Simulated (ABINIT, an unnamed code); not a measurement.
# How the form of the self-energy moves the gap of TlS (I4/mcm)

Wanted: the gap of TlS (I4/mcm) under several approximations, with cost.

Main program and level: ABINIT 10.8.3; LDA and many-body steps on it, plane waves.

The database entry behind the starting cell is an old determination (1949), so it need not match the best structure at ambient conditions.

**1. Starting point**

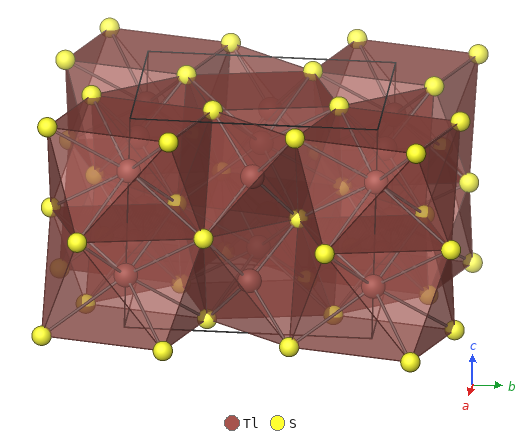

Start, viewed slightly off an axis; thallium brown, sulfur yellow. This picture shows the conventional cell, with its axes. Some periodic images of atoms are drawn too.

The cell and positions come from the Crystallography Open Database and are kept as given unless a step says otherwise. Spin-orbit coupling is left out unless a step names it.

**2. Empty states on the mesh, 2×2×2 mesh, 735 bands**

This step: ABINIT 10.8.3; DFT, LDA, plane waves, norm-conserving pseudopotentials.

The sums over transitions need many empty states on a uniform mesh; this step solves for them.

File run.abi:

```
acell 3*1.0 Angstrom
rprim 
  -3.893000000000 3.893000000000 3.400000000000
  3.893000000000 -3.893000000000 3.400000000000
  3.893000000000 3.893000000000 -3.400000000000
ntypat 2
znucl 81 16
natom 8
typat 1 1 1 1 2 2 2 2
xred 
  0.750000000000 0.250000000000 0.500000000000
  0.250000000000 0.750000000000 0.500000000000
  0.250000000000 0.250000000000 -0.000000000000
  0.750000000000 0.750000000000 -0.000000000000
  0.679000000000 0.179000000000 0.858000000000
  0.179000000000 0.321000000000 0.500000000000
  0.321000000000 0.821000000000 0.142000000000
  0.821000000000 0.679000000000 0.500000000000
pp_dirpath "pseudos"
pseudos "Tl.upf, S.upf"
ecut 34
ngkpt 2 2 2
nshiftk 1
shiftk 0 0 0
kptopt 1
chksymbreak 0
iscf -2
irdden 1
istwfk *1
nband 735
nbdbuf 66
tolwfr 1e-09
nstep 60
prtvol 0
indata_prefix "in"
outdata_prefix "out"
tmpdata_prefix "tmp"
```

The run is started by

```console
> OMP_NUM_THREADS=1 mpirun -n 8 abinit run.abi > log
```

Numbers of over 12 decimals in the logs are rounded to 6 here.

Log:

```text
.Version 10.8.3 of ABINIT. v10.8.2 released Aug 2026.

 Symmetries : space group I4/m c m (#140); Bravais tI (body-center tetrag.)
[... echo of the input left out ...]
== DATASET  1 ==================================================================
-   mpi_nproc: 8, omp_nthreads: 1 (-1 if OMP is not activated)
-    --> not optimal distribution: autoparal keyword recommended in input file <--

--- !DatasetInfo
iteration_state: {dtset: 1, }
dimensions: {natom: 8, nkpt: 4, mband: 735, nsppol: 1, nspinor: 1, nspden: 1, mpw: 13232, }
[...]
4.50843    4.50845    4.51557    4.51565    4.51778    4.51786    4.52970    4.52979
   4.53714    4.53741    4.53927    4.54413    4.55628    4.55685    4.56249    4.56289
   4.56317    4.56468    4.56862    4.58616    4.59155    4.59753    4.61065
 prteigrs : prtvol=0 or 1, do not print more k-points.

== END DATASET(S) ==============================================================
================================================================================

 -outvars: echo values of variables after computation  --------
            nband         735
             nkpt           4
          spgroup         140
 [... the other variables as echoed above ...]

 Calculation completed.
```

The job ended after 16 min (8 MPI ranks of Arm Neoverse V2, shared host; peak memory 1.8 GiB; 2.1 h of CPU time).

Numbers from this step:

* gap: 0.6596 eV
* k of the valence top: 0.5, 0.5, 0.5
* k of the conduction bottom: 0.5, 0.5, 0.5
* least direct gap: 0.6596 eV
* k points computed: 4
* lowest point of the top converged band, above the valence top: 109.9033 eV

On this mesh the gap is 0.660 eV.

The density comes from a self-consistent run that is not shown.

**3. Screening, 2×2×2 mesh, 304 bands, screening to 141.5 eV**

The RPA dielectric matrix is built and inverted for each q.

This step: RPA screening on LDA, plane waves, norm-conserving pseudopotentials.

run.abi, as its differences from that of step 2:

```diff
@@ -26,10 +26,11 @@
 chksymbreak 0
-iscf -2
-irdden 1
 istwfk *1
-nband 735
-nbdbuf 66
-tolwfr 1e-09
-nstep 60
-prtvol 0
+occopt 1
+irdwfk 1
+optdriver 3
+nband 304
+ecuteps 5.2
+inclvkb 2
+awtr 1
+symchi 1
 indata_prefix "in"
```

Log:

```text
.Version 10.8.3 of ABINIT. v10.8.2 released Aug 2026.

 Symmetries : space group I4/m c m (#140); Bravais tI (body-center tetrag.)
[... echo of the input left out ...]
== DATASET  1 ==================================================================
-   mpi_nproc: 8, omp_nthreads: 1 (-1 if OMP is not activated)

--- !DatasetInfo
iteration_state: {dtset: 1, }
dimensions: {natom: 8, nkpt: 4, mband: 304, nsppol: 1, nspinor: 1, nspden: 1, mpw: 13232, }
cutoff_energies: {ecut:  34.0, pawecutdg:  -1.0, }
electrons: {nelect:   1.08000000E+02, charge:   0.00000000E+00, occopt:   1.00000000E+00, tsmear:   1.00000000E-02, }

 SCREENING: Calculation of the susceptibility and dielectric matrices

 Based on a program developped by R.W. Godby, V. Olevano, G. Onida, and L. Reining.
 Incorporated in ABINIT by V. Olevano, G.-M. Rignanese, and M. Torrent.
.Using double precision arithmetic ; gwpc =  8

[... cell and pseudopotentials left out ...]
--------------------------------------------------------------------------------

 ==== K-mesh for the wavefunctions ====
 Number of points in the irreducible wedge :     4
[... list of points left out ...]
 Together with 16 symmetry operations and time-reversal symmetry
 yields     8 points in the full Brillouin Zone.

 ==== Q-mesh for the screening function ====
 Number of points in the irreducible wedge :     4
[... list of points left out ...]
 Together with 16 symmetry operations and time-reversal symmetry
 yields     8 points in the full Brillouin Zone.

 setmesh: FFT mesh size selected  =    40x   40x   40
          total number of points  =        64000

 vcoul_init : cutoff-mode = AUXILIARY_FUNCTION
 q-points for optical limit:   1
     1)      0.000010    0.000020    0.000030

- screening: taking advantage of time-reversal symmetry
- Maximum band index for partially occupied states nbvw = 54
- Remaining bands to be divided among processors   nbcw = 250
- Number of bands treated by each node ~31

 Number of electrons calculated from density =  108.0000; Expected =  108.0000
 average of density, n =  0.077646
 r_s =    1.4541
 omega_plasma =   26.8791 [eV]

 calculating chi0 at frequencies [eV] :
  1    0.000000E+00    0.000000E+00
  2    0.000000E+00    2.687914E+01

--------------------------------------------------------------------------------
  q-point number  1        q = ( 0.000000, 0.000000, 0.000000) [r.l.u.]
--------------------------------------------------------------------------------
[... chi0 elements left out ...]
 For q-point:  0.000010 0.000020 0.000030
  dielectric constant =   9.5425
  dielectric constant without local fields =  11.4095

  Average fulfillment of the sum rule on Im[epsilon] for q-point    1 :     67.75  [%]
[... wings left out ...]
  q-point number  2        q = ( 0.500000, 0.000000, 0.000000) [r.l.u.]
--------------------------------------------------------------------------------
[... chi0 elements left out ...]
  Average fulfillment of the sum rule on Im[epsilon] for q-point    2 :     72.30  [%]

 [... 2 further q-points ...]
```

Wall time 2.9 min (8 MPI ranks); peak memory 4.9 GiB; 23 min of CPU time.

Numbers from this step:

```yaml
eps_infinity_with_local_fields_on_this_mesh_along_the_program_s_q_direction: 9.543
the_same_without_local_fields: 11.41
plasma_frequency: 26.88 eV
plane_waves_in_the_screening_matrix: 791
```

Local fields lower ε∞ by 16 %. On a Γ-centred mesh this coarse the value itself is usually too large, while a short band sum pulls it down.

**4. G0W0, Godby-Needs plasmon pole**

The self-energy is evaluated for the states that the input lists, and the levels follow from it, in one-shot runs by the linearised quasiparticle equation.

This step: G0W0 on LDA, plane waves, norm-conserving pseudopotentials.

run.abi, as its differences from that of step 3:

```diff
@@ -29,8 +29,17 @@
 irdwfk 1
-optdriver 3
+optdriver 4
 nband 304
+gwcalctyp 0
+ecutsigx 34
+symsigma 1
+nkptgw 2
+kptgw 
+  0.5000000000 0.5000000000 0.5000000000
+  0.0000000000 0.0000000000 0.0000000000
+bdgw 
+  53 56
+  51 56
 ecuteps 5.2
-inclvkb 2
-awtr 1
-symchi 1
+irdscr 1
+ppmodel 1
 indata_prefix "in"
```

Log:

```text
.Version 10.8.3 of ABINIT. v10.8.2 released Aug 2026.

 Symmetries : space group I4/m c m (#140); Bravais tI (body-center tetrag.)
[... echo of the input left out ...]
== DATASET  1 ==================================================================
-   mpi_nproc: 8, omp_nthreads: 1 (-1 if OMP is not activated)

--- !DatasetInfo
iteration_state: {dtset: 1, }
dimensions: {natom: 8, nkpt: 4, mband: 304, nsppol: 1, nspinor: 1, nspden: 1, mpw: 13232, }
cutoff_energies: {ecut:  34.0, pawecutdg:  -1.0, }
electrons: {nelect:   1.08000000E+02, charge:   0.00000000E+00, occopt:   1.00000000E+00, tsmear:   1.00000000E-02, }

 SIGMA: Calculation of the GW corrections

 Based on a program developped by R.W. Godby, V. Olevano, G. Onida, and L. Reining.
 Incorporated in ABINIT by V. Olevano, G.-M. Rignanese, and M. Torrent.
.Using double precision arithmetic ; gwpc =  8

[... cell and pseudopotentials left out ...]
--------------------------------------------------------------------------------

 ==== K-mesh for the wavefunctions ====
 Number of points in the irreducible wedge :     4
[... list of points left out ...]
 Together with 16 symmetry operations and time-reversal symmetry
 yields     8 points in the full Brillouin Zone.

 ==== Q-mesh for screening function ====
 Number of points in the irreducible wedge :     4
[... list of points left out ...]
 Together with 16 symmetry operations and time-reversal symmetry
 yields     8 points in the full Brillouin Zone.

 vcoul_init : cutoff-mode = AUXILIARY_FUNCTION
 q-points for optical limit:   1
     1)      0.000010    0.000020    0.000030
 setmesh: FFT mesh size selected  =    60x   60x   60
          total number of points  =       216000

 Number of electrons calculated from density =  108.0000; Expected =  108.0000
 average of density, n =  0.077646
 r_s =    1.4541
 omega_plasma =   26.8791 [eV]

 === KS Band Gaps ===
  >>>> For spin  1
   Minimum direct gap =   0.6594 [eV], located at k-point      :   0.5000  0.5000  0.5000
   Fundamental gap    =   0.6594 [eV], Top of valence bands at :   0.5000  0.5000  0.5000
                                       Bottom of conduction at :   0.5000  0.5000  0.5000
 SIGMA fundamental parameters:
 PLASMON POLE MODEL  1
 number of plane-waves for SigmaX                13129
 number of plane-waves for SigmaC and W            791
 number of plane-waves for wavefunctions         13129
 number of bands                                   304
 number of independent spin polarizations            1
 number of spinorial components                      1
 number of k-points in IBZ                           4
 number of q-points in IBZ                           4
 number of symmetry operations                      16
 number of k-points in BZ                            8
 number of q-points in BZ                            8
 number of frequencies for dSigma/dE                 9
 frequency step for dSigma/dE [eV]                0.25
 number of omega for Sigma on real axis              0
 max omega for Sigma on real axis  [eV]           0.00
 zcut for avoiding poles [eV]                     0.10

 EPSILON^-1 parameters (SCR file):
 dimension of the eps^-1 matrix on file            791
 dimension of the eps^-1 matrix used               791
 number of plane-waves for wavefunctions         13129
 number of bands                                   304
 number of q-points in IBZ                           4
 number of frequencies                               2
 number of real frequencies                          1
 number of imag frequencies                          1

 matrix elements of self-energy operator (all in [eV])

 Perturbative Calculation

--- !SelfEnergy_ee
iteration_state: {dtset: 1, }
kpoint     : [   0.500,    0.500,    0.500, ]
spin       : 1
KS_gap     :    0.659
QP_gap     :    1.517
Delta_QP_KS:    0.857
data: !SigmaeeData |
     Band     E0 <VxcDFT>   SigX SigC(E0)      Z dSigC/dE  Sig(E)    E-E0       E
       53   4.834 -12.781 -15.663   2.449   0.768  -0.302 -13.114  -0.333   4.502
       54   6.049 -13.799 -15.471   1.484   0.784  -0.275 -13.946  -0.147   5.902
       55   6.709 -10.481  -6.592  -3.023   0.820  -0.219  -9.771   0.710   7.419
       56   7.347 -13.776  -9.917  -2.983   0.791  -0.265 -13.083   0.693   8.039

--- !SelfEnergy_ee
iteration_state: {dtset: 1, }
kpoint     : [   0.000,    0.000,    0.000, ]
spin       : 1
KS_gap     :    1.964
QP_gap     :    2.817
Delta_QP_KS:    0.853
data: !SigmaeeData |
     Band     E0 <VxcDFT>   SigX SigC(E0)      Z dSigC/dE  Sig(E)    E-E0       E
       51   4.588 -12.788 -15.041   1.921   0.778  -0.285 -13.046  -0.259   4.329
       52   4.588 -12.788 -15.041   1.921   0.778  -0.285 -13.046  -0.259   4.329
       53   4.589 -13.313 -15.223   1.678   0.775  -0.290 -13.493  -0.180   4.410
       54   4.904 -13.008 -15.793   2.366   0.770  -0.299 -13.330  -0.322   4.582
       55   6.868 -12.897  -9.493  -2.732   0.790  -0.265 -12.365   0.531   7.400
       56   7.442 -13.576  -9.812  -2.974   0.783  -0.277 -12.958   0.619   8.061

== END DATASET(S) ==============================================================
================================================================================

 -outvars: echo values of variables after computation  --------
           etotal      0.0000000000E+00
            nband         304
             nkpt           4
          spgroup         140
 [... the other variables as echoed above ...]

 Calculation completed.
```

It took 41 s on 8 MPI ranks; peak memory 3.8 GiB.

Numbers from this step:

```
G0W0 gap on the points computed              : 1.498 eV
starting gap on the mesh                     : 0.6596 eV
k of the valence top                         : 0.5, 0.5, 0.5
k of the conduction bottom                   : 0, 0, 0
Z at the valence top                         : 0.784
Z at the conduction bottom                   : 0.79
least direct G0W0 gap on the computed points : 1.517 eV
```

The gap on the mesh goes from 0.66 eV to 1.50 eV, a correction of +0.84 eV.

**5. G0W0, von der Linden-Horsch plasmon pole**

run.abi, as its differences from that of step 4:

```diff
@@ -43,3 +43,3 @@
 irdscr 1
-ppmodel 1
+ppmodel 3
 indata_prefix "in"
```

Log:

```text
.Version 10.8.3 of ABINIT. v10.8.2 released Aug 2026.

 Symmetries : space group I4/m c m (#140); Bravais tI (body-center tetrag.)
[... echo of the input left out ...]
== DATASET  1 ==================================================================
-   mpi_nproc: 8, omp_nthreads: 1 (-1 if OMP is not activated)

--- !DatasetInfo
iteration_state: {dtset: 1, }
dimensions: {natom: 8, nkpt: 4, mband: 304, nsppol: 1, nspinor: 1, nspden: 1, mpw: 13232, }
cutoff_energies: {ecut:  34.0, pawecutdg:  -1.0, }
electrons: {nelect:   1.08000000E+02, charge:   0.00000000E+00, occopt:   1.00000000E+00, tsmear:   1.00000000E-02, }

 SIGMA: Calculation of the GW corrections

 Based on a program developped by R.W. Godby, V. Olevano, G. Onida, and L. Reining.
 Incorporated in ABINIT by V. Olevano, G.-M. Rignanese, and M. Torrent.
.Using double precision arithmetic ; gwpc =  8

[... cell and pseudopotentials left out ...]
--------------------------------------------------------------------------------

 ==== K-mesh for the wavefunctions ====
 Number of points in the irreducible wedge :     4
[... list of points left out ...]
 Together with 16 symmetry operations and time-reversal symmetry
 yields     8 points in the full Brillouin Zone.

 ==== Q-mesh for screening function ====
 Number of points in the irreducible wedge :     4
[... list of points left out ...]
 Together with 16 symmetry operations and time-reversal symmetry
 yields     8 points in the full Brillouin Zone.

 vcoul_init : cutoff-mode = AUXILIARY_FUNCTION
 q-points for optical limit:   1
     1)      0.000010    0.000020    0.000030
 setmesh: FFT mesh size selected  =    60x   60x   60
          total number of points  =       216000

 Number of electrons calculated from density =  108.0000; Expected =  108.0000
[...]
number of omega for Sigma on real axis              0
 max omega for Sigma on real axis  [eV]           0.00
 zcut for avoiding poles [eV]                     0.10

 EPSILON^-1 parameters (SCR file):
 dimension of the eps^-1 matrix on file            791
 dimension of the eps^-1 matrix used               791
 number of plane-waves for wavefunctions         13129
 number of bands                                   304
 number of q-points in IBZ                           4
 number of frequencies                               2
 number of real frequencies                          1
 number of imag frequencies                          1

 matrix elements of self-energy operator (all in [eV])

 Perturbative Calculation

--- !SelfEnergy_ee
iteration_state: {dtset: 1, }
kpoint     : [   0.500,    0.500,    0.500, ]
spin       : 1
KS_gap     :    0.659
QP_gap     :    1.526
Delta_QP_KS:    0.867
data: !SigmaeeData |
     Band     E0 <VxcDFT>   SigX SigC(E0)      Z dSigC/dE  Sig(E)    E-E0       E
       53   4.834 -12.781 -15.663   1.988   0.832  -0.202 -13.525  -0.744   4.091
       54   6.049 -13.799 -15.471   1.074   0.842  -0.187 -14.302  -0.503   5.546
       55   6.709 -10.481  -6.592  -3.474   0.875  -0.142 -10.118   0.363   7.072
[...]
--- !SelfEnergy_ee
iteration_state: {dtset: 1, }
kpoint     : [   0.000,    0.000,    0.000, ]
spin       : 1
KS_gap     :    1.964
QP_gap     :    2.963
Delta_QP_KS:    0.999
data: !SigmaeeData |
     Band     E0 <VxcDFT>   SigX SigC(E0)      Z dSigC/dE  Sig(E)    E-E0       E
[...]
55   6.868 -12.897  -9.493  -3.076   0.847  -0.180 -12.619   0.278   7.146
       56   7.442 -13.576  -9.812  -3.296   0.841  -0.189 -13.183   0.394   7.836

== END DATASET(S) ==============================================================
================================================================================

 -outvars: echo values of variables after computation  --------
           etotal      0.0000000000E+00
            nband         304
             nkpt           4
          spgroup         140
 [... the other variables as echoed above ...]

 Calculation completed.
```

The job ended after 26 s (8 MPI ranks; peak memory 3.4 GiB; 3.5 min of CPU time).

Numbers from this step:

- G0W0 gap on the points computed: 1.526 eV
- starting gap on the mesh: 0.6596 eV
- k of the valence top: 0.5, 0.5, 0.5
- k of the conduction bottom: 0.5, 0.5, 0.5
- Z at the valence top: 0.842
- Z at the conduction bottom: 0.875
- least direct G0W0 gap on the computed points: 1.526 eV

Against G0W0 in ABINIT (2×2×2 mesh, 304 bands, screening to 141.5 eV, Godby-Needs plasmon pole), the gap moves by +0.028 eV.

[end of part 1 of 2]

[Paths, hosts, dates, memory and timing lines, banners, echoed tables and standing remarks are left out of the program output.]

[Logs are printed without paths, hosts, clocks, repeated set-up lines and the standing remarks that a program may print on its own settings, such as how far it seeks lower states.]

[Runs of the session that timed out or met a known fault of the program may be left out.]

[Hosts, paths, dates, database ids (printed as entryN), source tags and the programs' standing remarks are cut or masked in the printed files.]

[G0W0 gaps are taken among the corrected bands and points alone; a level outside them can change the order at an edge.]

[Where the unnamed code stands beside ABINIT at settings called matched, ABINIT's density can come from a denser mesh and the files from another edition; pairs whose starting gaps differed by over 0.03 eV were left out, so agreement reads better than it is.]
